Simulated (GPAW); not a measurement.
# What local fields do to GaN

GaN (space group F4̄3m, No. 216); a = 4.507 Å. The run used PBE in GPAW, in the random-phase approximation with local fields, on a mesh of 16 × 16 × 16 k-points, with Lorentzian lines of 0.24 eV full width, widened afterwards by a Gaussian of 0.36 eV to dampen the ripples of the k-mesh.

An outer field makes the electrons answer unevenly within the cell, and that unevenness acts back on them. Leaving it out gives the dashed curve.

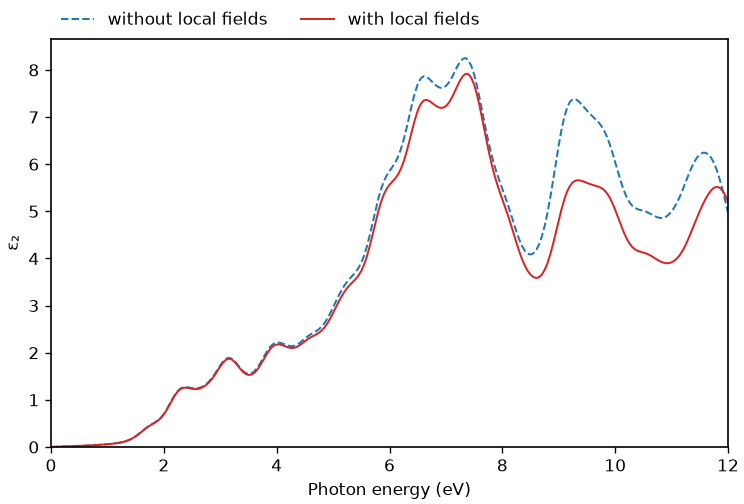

Local fields take the electrons' dielectric constant ε∞ from 5.93 to 5.65, a change of −4.7 %. Over the range shown they shrink the area under ε₂ by 10 %. The tallest peak of ε₂ stays near 7.4 eV while its height goes from 8.25 to 7.92.

Small bumps, above all near the onset, can be left over from the k-mesh. The attraction between electron and hole is left out; it would move strength to lower energies. PBE as a rule gives too small a gap, so direct absorption probably starts at a higher energy in the real crystal.

Unless a measurement is named, the values are calculated.

Wall times in the study that this comes from, which may hold more runs than are used here (GPAW, PBE, GaN, 2 atoms, cutoff 550 eV), all on 1 thread of Arm Neoverse V2, shared host:

| run | k-mesh | local-field cutoff | wall time |
| --- | --- | --- | --- |
| SCF | 9×9×9 | – | 4.3 s |
| states at fixed density | 16×16×16 | – | 30 s |
| dielectric function | 16×16×16 | 70 eV | 5 s |

Each time is that of one step. Some steps read the files of earlier runs, which need not all be listed here.
